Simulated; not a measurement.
## Run report: As, single-point calculation

System: As (R-3m, 2 atoms in the cell).
Method: DFT, PBEsol, PAW with the program's default frozen-core files, fully relativistic files with spin-orbit coupling; levels and slopes on a fine mesh.

The structure derives from an entry of the Crystallography Open Database. It belongs to a series of runs on one base structure; here: spin-orbit coupling on, PAW files.

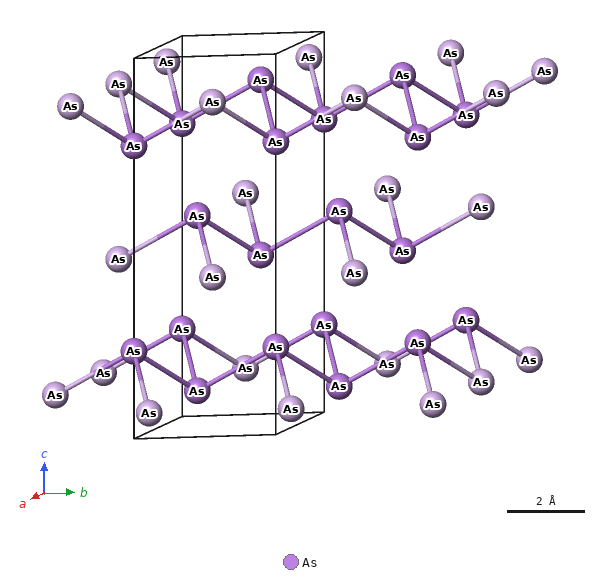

Fig. 1: The structure (ball-and-stick view of the cell 3 times as large as that of the calculation, set on its symmetry axes, repeated 1 × 2 × 1, seen slightly off an axis; neighbours outside the cell are drawn fainter). An atom can appear more than once, as a periodic image. Near neighbours in the periodic cell (some may lie outside the picture): As has 3 As at 2.53 Å.

**Input**
```yaml
crystal:
  lattice:
    - [1.89046148621, 1.09145844796, 3.36785547058]
    - [-1.89046148621, 1.09145844796, 3.36785547058]
    - [0.0, -2.18291689591, 3.36785547058]
  atoms:
    - { symbol: As, position: [0.769795269819, 0.769795269819, 0.769795269819] }
    - { symbol: As, position: [0.230204730181, 0.230204730181, 0.230204730181] }
kpoints:
  mp_grid: { grid: [12, 12, 12] }
scf:
  occupations: { method: fermi_dirac, width: 0.1 }
hamiltonian:
  xc: pbesol
  pseudopotentials: { kind: paw_fr }
magnetization:
  noncollinear: true
  spin_orbit: true
output:
  forces: true
  stress: true
  eigenvalues: true
  eigenstates:
    nscf_kmesh: { grid: [14, 14, 14] }
    de_dk: true
    e_range: [-14, 14]
checkpoint:
  write: ck
  write_wavefunctions: false
```

Machine: 1 thread of Arm Neoverse V2, 24 GiB of memory available, shared host.

Launch command:
```bash
dft run input.yaml --threads 1 --pin off --max-ram 3072MiB --backend cpu --events-out ev --progress --plain --runs-dir out
```

**The program's output**
```
Engine: dft, aarch64-unknown-linux-gnu
Pseudopotentials: kind: paw_fr
Pseudopotential: As, paw_fr, valence charge 15, recommended cutoff 420 eV (normal), As.paw#standard-fr
Functional definition: PBEsol
  exchange = pbesol_x
  correlation = pbesol_c
non-collinear run that drives no moment, with spin-orbit: no starting moment large enough to seed its density (crystal.atoms[].spin), no starting occupations that ask for one, no magnetisation constraint and no magnetic field, so the semilocal B_xc is pinned to zero
Crystal: 2 atoms, lattice volume = 41.695 Å³
Basis set: ecut = 420 eV, 821 PW (Γ), exchange–correlation on 54×54×54 points (8 copies of the dense FFT grid, shifted against one another)
Bands: 38, of which v1, the nominal top of the filled ones, is band 30 counted from 1 (29 counted from 0)
Symmetry: 12 space group operations + 12 with time reversal
Magnetic group: BNS 166.98 (UNI 1328), of the structure as read, at distance tolerance 3.5e-5 Å
k-points: 189 of 1728
Projection manifold: j_resolved (fully-relativistic pseudo-atomic orbitals)
Non-local potential: As, projectors of the file, l = 0: 2, l = 1: 4, l = 2: 6, l = 3: 2
PAW form: soft (Blöchl's): semilocal exchange-correlation on the pseudo side does not see the compensation charge
PAW frozen core: As, regenerated for the run's functional, and the local potential with it (the file was generated under x = pbe(κ = 0.804, μ = 0.2195149727645171), c = pbe(β = 0.06672455060314922))
PAW one-centre angular grid: As, 590 points (default); XC on 64 Gauss nodes
Initial density: superposition of atomic densities (chi_scale 0.1, normalization cell)
Initial wavefunctions: pseudopotential atomic-orbital guess
Functional: x = pbesol(κ = 0.804, μ = 0.12345679012345678), c = pbesol(β = 0.046)
SCF iter   1: F=—  HF=-9626.306984 eV  |F-HF|=—  |Δ(HF+E_count)|=         —  Δρ=2.26e-2  dr2=1.31e-1  dr2_m=0.00e0 (ungated)  ethr=3.10e-3  |M|=0.00e0 ∫|m|=0.00e0 μB  |m|>n=0.0e0 m-floor=0.0e0 τ_xc=0.0e0  β_m=0.30  ⟨swp⟩=7.4  Hψ=16318  notcnv=0  defer=14
preconditioner: auto → Kerker (q_TF=auto, 2.583 Å⁻¹)  [metal: Δε(μ)=0.072 eV  Ē_g=10.326 eV  σ=0.100 eV  W_gap=0.18  n_scr=14 (ndim 8)  ℏωp=18.2 eV  f_vac=0.000  D(μ)=0.15/eV (n_scr^D=0)]
spin=Noncollinear: Kerker preconditioning applied to the charge; magnetization (m_x, m_y, m_z) channels mix plain (no charge-response kernel on spin).
SCF iter   2: F=—  HF=-9626.301695 eV  |F-HF|=—  |Δ(HF+E_count)|=   5.29e-3  Δρ=1.75e-2  dr2=8.16e-2  dr2_m=0.00e0 (ungated)  ethr=4.38e-4  |M|=0.00e0 ∫|m|=0.00e0 μB  |m|>n=0.0e0 m-floor=0.0e0 τ_xc=0.0e0  β_m=0.62  ⟨swp⟩=1.0  Hψ=4347  notcnv=0  defer=30
SCF iter   3: F=—  HF=-9626.292487 eV  |F-HF|=—  |Δ(HF+E_count)|=   9.21e-3  Δρ=1.95e-3  dr2=2.29e-3  dr2_m=0.00e0 (ungated)  ethr=2.72e-4  |M|=0.00e0 ∫|m|=0.00e0 μB  |m|>n=0.0e0 m-floor=0.0e0 τ_xc=0.0e0  β_m=0.73  ⟨swp⟩=2.0  Hψ=4078  notcnv=0  defer=30
SCF iter   4: F=—  HF=-9626.292350 eV  |F-HF|=—  |Δ(HF+E_count)|=   1.37e-4  Δρ=9.72e-4  dr2=4.93e-4  dr2_m=0.00e0 (ungated)  ethr=7.63e-6  |M|=0.00e0 ∫|m|=0.00e0 μB  |m|>n=0.0e0 m-floor=0.0e0 τ_xc=0.0e0  β_m=0.75  ⟨swp⟩=2.0  Hψ=6332  notcnv=0  defer=30
SCF iter   5: F=—  HF=-9626.292382 eV  |F-HF|=—  |Δ(HF+E_count)|=   3.23e-5  Δρ=5.03e-4  dr2=1.25e-4  dr2_m=0.00e0 (ungated)  ethr=1.64e-6  |M|=0.00e0 ∫|m|=0.00e0 μB  |m|>n=0.0e0 m-floor=0.0e0 τ_xc=0.0e0  β_m=0.88  ⟨swp⟩=2.0  Hψ=5385  notcnv=0  defer=30
SCF iter   6: F=—  HF=-9626.292416 eV  |F-HF|=—  |Δ(HF+E_count)|=   3.41e-5  Δρ=7.45e-5  dr2=2.31e-6  dr2_m=0.00e0 (ungated)  ethr=4.17e-7  |M|=0.00e0 ∫|m|=0.00e0 μB  |m|>n=0.0e0 m-floor=0.0e0 τ_xc=0.0e0  β_m=0.94  ⟨swp⟩=2.0  Hψ=4442  notcnv=0  defer=30
SCF iter   7: F=—  HF=-9626.292417 eV  |F-HF|=—  |Δ(HF+E_count)|=   4.13e-7  Δρ=1.25e-5  dr2=5.12e-8  dr2_m=0.00e0 (ungated)  ethr=7.70e-9  |M|=0.00e0 ∫|m|=0.00e0 μB  |m|>n=0.0e0 m-floor=0.0e0 τ_xc=0.0e0  β_m=0.97  ⟨swp⟩=2.0  Hψ=6349  notcnv=0  defer=32
SCF iter   8: F=—  HF=-9626.292417 eV  |F-HF|=—  |Δ(HF+E_count)|=   3.18e-8  Δρ=2.27e-6  dr2=2.71e-9  dr2_m=0.00e0 (ungated)  ethr=1.71e-10  |M|=0.00e0 ∫|m|=0.00e0 μB  |m|>n=0.0e0 m-floor=0.0e0 τ_xc=0.0e0  β_m=0.98  ⟨swp⟩=2.1  Hψ=4465  notcnv=0  defer=32
SCF iter   9: F=—  HF=-9626.292417 eV  |F-HF|=—  |Δ(HF+E_count)|=  2.51e-10  Δρ=6.57e-7  dr2=2.75e-10  dr2_m=0.00e0 (ungated)  ethr=9.04e-12  |M|=0.00e0 ∫|m|=0.00e0 μB  |m|>n=0.0e0 m-floor=0.0e0 τ_xc=0.0e0  β_m=0.99  ⟨swp⟩=2.0  Hψ=4083  notcnv=0  defer=32
SCF iter  10: F=—  HF=-9626.292417 eV  |F-HF|=—  |Δ(HF+E_count)|=  1.27e-11  Δρ=1.63e-7  dr2=1.76e-11  dr2_m=0.00e0 (ungated)  ethr=1.00e-12  |M|=0.00e0 ∫|m|=0.00e0 μB  |m|>n=0.0e0 m-floor=0.0e0 τ_xc=0.0e0  β_m=1.00  ⟨swp⟩=2.0  Hψ=4220  notcnv=0  defer=32
SCF iter  11: F=-9626.292417 eV  HF=-9626.292417 eV  |F-HF|=1.82e-12  |Δ(HF+E_count)|=  1.82e-12  Δρ=5.46e-8  dr2=2.32e-12  dr2_m=0.00e0 (ungated)  ethr=1.00e-12  |M|=0.00e0 ∫|m|=0.00e0 μB  |m|>n=0.0e0 m-floor=0.0e0 τ_xc=0.0e0  ⟨swp⟩=6.2  Hψ=14028  notcnv=0
SCF 1 converged in 11 iterations: F = -9626.292417 eV  dr2 = 2.32e-12
  greatest PAW one-centre occupation: 0.999 electrons in one spin orbital (limit 2), on the As atom at site 1 (counted from 0), in its partial waves of l = 2
```

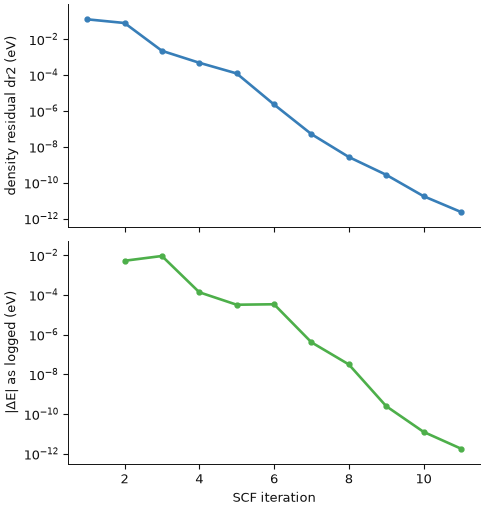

Fig. 2: Convergence of the self-consistent field: density residual dr2 and size of the energy change against the SCF iteration. The residual falls at every step.

```
NSCF: frozen V_eff on 288 k-points
SCF converged after 11 iterations
Magnetization: |M| = 0.0000 μB,  M = (+0.0000, +0.0000, +0.0000) μB
Absolute magnetization: 0.0000 μB (∫|m|)
  site 0: m = (+0.0000, +0.0000, +0.0000) μB, |m| = 0.0000 μB  (R = 1.04 Å)
  site 1: m = (+0.0000, +0.0000, +0.0000) μB, |m| = 0.0000 μB  (R = 1.04 Å)
Free energy (F): -9626.292417 eV
Harris-Foulkes:  -9626.292417 eV  (|F-HF|=1.82e-12)
Internal energy: -9626.286379 eV  (E = F + TS)
E sigma→0 (E₀):  -9626.289398 eV
Entropy (-TS):   -0.006037 eV (-3.019 meV/atom)
Fermi energy:    11.089179 eV
--- Per-component energies (eV) ---
  E_band       = -456.930254
  E_kinetic    = 205.507868
  E_local      = -3255.577602  (includes V_loc(G=0)·N_el)
  E_nonlocal   = -1336.135762
  E_hartree    = 1812.357842
  E_xc         = -157.662835
  E_vxc        = -158.751762  (∫ρ·V_xc dr)
  E_paw        = -3585.699078  (= ΣΔE_a)
  E_vpaw       = 463.311334  (= ΣTr[D̂ρ^β])
  E_aug_tail   = 0.000015  (compensation charges beyond the density's cutoff)
  E_ewald      = -3311.016637
  E_core_change = 1.939811  (= ΣΔE_core)
  E_smearing   = -0.006037  (= −TS)
  E_closure    = 0.000000  (closes the sum)
  Σ components = -9626.292417   (vs F -9626.292417, Δ=0.00e0)
--- Forces (eV/Å), atoms counted from 1 ---
  atom   1  As    -0.00000000     0.00000000     0.00241325
  atom   2  As     0.00000000    -0.00000000    -0.00241325
  max |Σ_I F_I| component: 1.16e-18 eV/Å
--- Stress (GPa, compression-positive) ---
        0.025329       0.000000      -0.000000
        0.000000       0.025329      -0.000000
       -0.000000      -0.000000       0.006294
  P = ⅓ Tr σ = 0.0190 GPa (0.190 kbar)
--- Band table (eV; the first three rows and the last of 189) ---
  k-point 0: bands = ["-25.5945", "-25.5945", "-25.5730", "-25.5730", "-25.5664", "-25.5664", "-25.5484", "-25.5484", "-24.8797", "-24.8797", "-24.8690", "-24.8690", "-24.8639", "-24.8639", "-24.8041", "-24.8041", "-24.8011", "-24.8011", "-24.7997", "-24.7997", "-4.0612", "-4.0612", "5.5181", "5.5181", "8.6148", "8.6148", "8.9946", "8.9946", "9.1477", "9.1477", "13.1641", "13.1641", "14.1154", "14.1154", "14.3430", "14.3430", "17.5699", "17.5699"]
  k-point 1: bands = ["-25.5939", "-25.5939", "-25.5732", "-25.5732", "-25.5658", "-25.5658", "-25.5486", "-25.5486", "-24.8790", "-24.8790", "-24.8699", "-24.8699", "-24.8616", "-24.8616", "-24.8068", "-24.8068", "-24.8007", "-24.8007", "-24.8001", "-24.8001", "-3.9667", "-3.9667", "5.1211", "5.1211", "8.6458", "8.6458", "8.9957", "8.9957", "9.1746", "9.1746", "13.2329", "13.2329", "13.9392", "13.9392", "14.1523", "14.1523", "17.0718", "17.0718"]
  k-point 2: bands = ["-25.5923", "-25.5923", "-25.5738", "-25.5738", "-25.5642", "-25.5642", "-25.5489", "-25.5489", "-24.8770", "-24.8770", "-24.8702", "-24.8702", "-24.8567", "-24.8567", "-24.8119", "-24.8119", "-24.8035", "-24.8035", "-24.8000", "-24.8000", "-3.6848", "-3.6848", "4.1606", "4.1606", "8.6036", "8.6036", "8.8937", "8.8937", "9.4216", "9.4216", "13.0459", "13.0459", "13.5088", "13.5088", "13.6735", "13.6735", "16.7037", "16.7037"]
  k-point 188: bands = ["-25.5899", "-25.5899", "-25.5677", "-25.5677", "-25.5651", "-25.5651", "-25.5519", "-25.5519", "-24.8744", "-24.8744", "-24.8613", "-24.8613", "-24.8531", "-24.8531", "-24.8143", "-24.8143", "-24.8100", "-24.8100", "-24.8095", "-24.8095", "-2.3728", "-2.3728", "0.7032", "0.7032", "9.2617", "9.2617", "9.4956", "9.4956", "10.4152", "10.4152", "11.3802", "11.3802", "11.5680", "11.5680", "12.6584", "12.6584", "19.5088", "19.5088"]
--- Fermi surface from the table of eigenstates, both spin states counted (twice the sheets' area in a run without spin) ---
  How far the three rows differ hints at the mesh's error and does not bound it.
  reading                E - E_F (eV)   area (Å⁻²)  resistivity times mean free path along x, y, z (Ω·m²), under one mean free path over the surface
  by tetrahedra               -0.0054        1.159  2.8095e-14  2.8095e-14  2.3492e-14
  by the states' slopes        0.0168        8.278  3.1324e-15  3.1324e-15  5.7530e-15
  on every second point  not read: on its mesh, or on one of the eight of every second point, the electrons fill whole bands (an insulator's do; a metal wants a denser output.eigenstates.nscf_kmesh)
```

**Key numbers**

```json
{"quantity": "outcome", "value": "converged"}
{"quantity": "space group (tolerance 0.01 Å)", "value": "R-3m (166)"}
{"quantity": "electrons treated", "value": "30"}
{"quantity": "free energy", "value": "−9626.2924 eV"}
{"quantity": "Fermi energy", "value": "11.089 eV"}
{"quantity": "net moment of the cell", "value": "0.00 μB"}
{"quantity": "integrated absolute moment", "value": "0.00 μB"}
{"quantity": "pressure", "value": "0.02 GPa"}
{"quantity": "largest force (length of the vector)", "value": "0.002 eV/Å"}
{"quantity": "wall time", "value": "1.9 min"}
{"quantity": "peak memory", "value": "0.68 GiB"}
```
